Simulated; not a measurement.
# Formation energy of Cl_O in SiO₂

Cl on an O site (Cl_O) in SiO₂ (P3₂21), in a supercell of 72 atoms, by PBEsol. Formation energies are given with chemical potentials of the pure elements. For O that is the O-rich limit. Other conditions shift all charge states alike, by an amount that depends on the compounds of Cl too. The solid line is the lowest formation energy, dotted lines continue each charge state, and the slope is the charge.

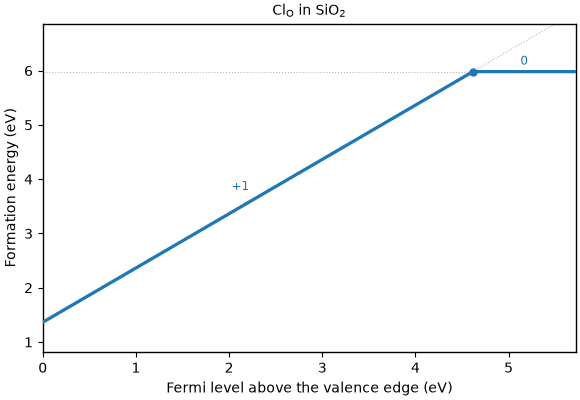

**Which charge state is the lowest with the Fermi level 2.3 eV above the valence edge, and what does the defect cost there?** +1, at 3.66 eV.

**Where is the level ε(+1/0)?** 4.62 eV above the valence edge, which is 1.10 eV below the conduction edge.

**Does it act as a donor or an acceptor when the Fermi level is in the middle of the gap?** As a donor: it is positively charged.

Charge states from +1 to 0 were run. The corrections for finite cell size reach 0.54 eV. PBEsol gives a gap of 5.72 eV, probably less than the measured one, and it can misplace deep levels by an eV or more. Cl is taken from the pure element. If one of its compounds is more stable under these conditions, the defect costs more, by the same amount in every charge state.

Unless a measurement is named, the values are calculated.

Wall times in the study that this comes from, which may hold more runs than are used here, all on 4 threads of Arm Neoverse V1, shared host:

| run | level | formula | atoms | charge | k-mesh | cutoff | runs | wall time |
| --- | --- | --- | --- | --- | --- | --- | --- | --- |
| relaxation of atoms | PBEsol, spin-polarised | Si24ClO47 | 72 | 0 | 1×1×1 | 420 eV | 1 | 7.1 min |
| relaxation of atoms | PBEsol | Si24ClO47 | 72 | +1 | 1×1×1 | 420 eV | 1 | 99 s |
| relaxation of atoms | PBEsol | SiO2 | 18 | 0 | 2×2×1 | 420 eV | 1 | 4.6 s |
| SCF and bands | PBEsol | SiO2 | 9 | 0 | 7×7×5 | 420 eV | 2 | 15 s each |
| SCF and fields at the nuclei, from a saved state | PBEsol, spin-polarised | Si24ClO47 | 72 | 0 | 2×2×2 | 420 eV | 1 | 3.1 min |
| SCF, from a saved state | PBEsol | Si24ClO47 | 72 | +1 | 2×2×2 | 420 eV | 1 | 81 s |
| SCF, from a saved state | PBEsol, spin-polarised | Si24ClO47 | 72 | 0 | 2×2×2 | 420 eV | 1 | 2.8 min |
| SCF | PBEsol | SiO2 | 18 | 0 | 4×4×2 | 420 eV | 1 | 8.9 s |
| place-levels (post-processing) | PBEsol | Si24ClO47 | 72 | 0 | – | – | 1 | 0.23 s |

Each time is that of one step. Some steps read the files of earlier runs, which need not all be listed here.
